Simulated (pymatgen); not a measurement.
# X-ray and neutron powder patterns of K₂Al₂O₃F₂

K₂Al₂O₃F₂ in the monoclinic space group C2/m, with a = 11.387 Å, b = 8.286 Å, c = 6.187 Å and β = 91.3° (computed by DFT). Both patterns were computed from this one structure by kinematic theory, for Cu Kα radiation (1.5418 Å) and neutrons of 1 Å (nuclear scattering alone). The axis d doesn’t depend on the wavelength, so lines of the same planes stand at the same place.

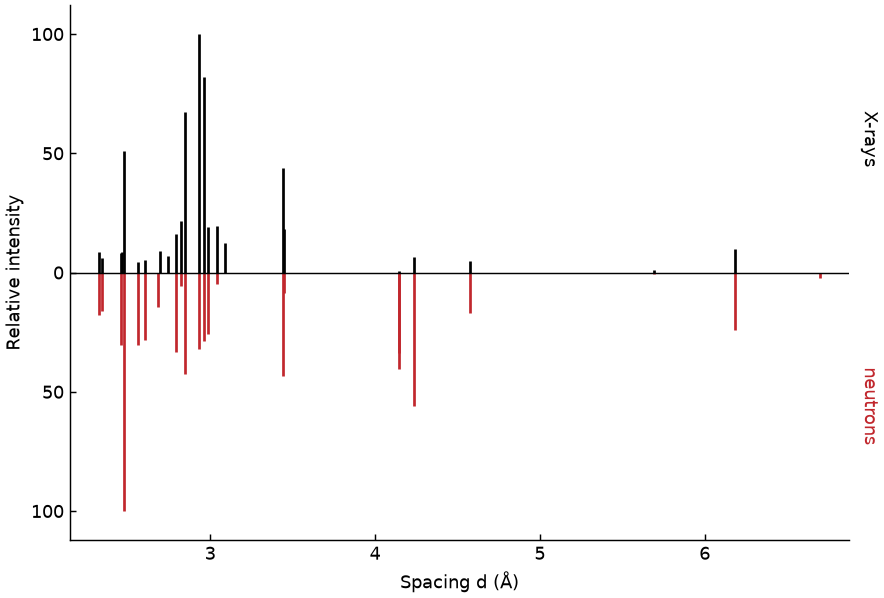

In the range that both cover, (221) (d = 2.930 Å) is the strongest line with X-rays and (022) (d = 2.478 Å) with neutrons. (201̄) goes from 7 % with X-rays to 56 % with neutrons. (221) goes from 100 % with X-rays to 32 % with neutrons. X-rays scatter from electrons, so K with 19 of them outweighs O with 8, and the atoms' scattering falls off towards small d. Neutrons scatter from nuclei, without such a fall-off, and with scattering lengths that have nothing to do with the number of electrons: 3.7 fm for K, 3.4 fm for Al, 5.7 fm for F and 5.8 fm for O. The X-ray pattern was computed with the atoms at rest, the neutron pattern with B factors of 1.1 to 1.7 Å². Both patterns are scaled to their strongest line in the range shown; lines under about 0.5 % are missing. The structure is taken as given: this run doesn't tell whether it is the form that the compound takes at room conditions.

What the underlying runs cost (pymatgen, K2Al2O3F2), all on 1 thread of Arm Neoverse V2, shared host:

| run | wall time |
| --- | --- |
| X-ray powder pattern | 1.3 s |
| neutron powder pattern | 1.3 s |
